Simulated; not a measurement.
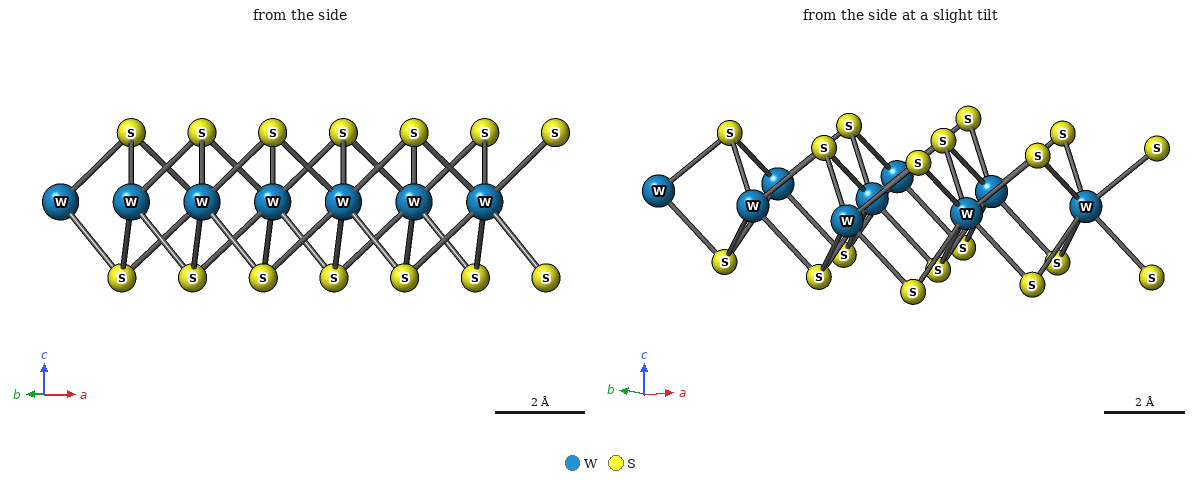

A ball-and-stick picture of a periodic sheet, seen from the side and from the side at a slight tilt. The surface normal points up in side views; the vacuum is left out. 3×3 cells are drawn in the plane, with atoms at the edges repeated.

The cell holds 1 W, 2 S.

Question: Which elements lie outermost on each side?

Answer: The top face ends in S, the bottom face in S. The two faces are alike.

Question: What is the thickness of the slab?

Answer: About 3.3 Å from the lowest to the highest atom.

Question: What layers make up the slab, from top to bottom?

Answer: Three planes: S / W / S.

Question: How are the atoms coordinated and connected?

Answer: Each W has six S in a distorted trigonal prismatic arrangement at about 2.4 to 2.7 Å. S bonds to three W in a trigonal pyramidal arrangement at about 2.4 to 2.7 Å. Not all metal-metal contacts are counted. The bonds build WS2 layers parallel to the surface.

The initial geometry was a structure listed in the Materials Project. The cell was then strained or its atoms displaced on purpose. An electronic-structure calculation with the program was run on it.

At this level of theory the run's own cell isn't at rest (forces up to 2.5 eV/Å), so its distances can differ from those at equilibrium, the more so the softer the solid.

Run time: the PBEsol single point behind this (3 atoms in its input) took 64 s (wall time) on one thread of Intel Xeon at 2.5 GHz (Skylake/Cascade Lake), with a peak memory of 0.62 GiB. Command: `dft run input.yaml --threads 1 --pin off --max-ram 2560MiB --backend cpu --events-out ev --progress --plain --runs-dir out`. The host was shared, so the time is rough. The program was a development build.
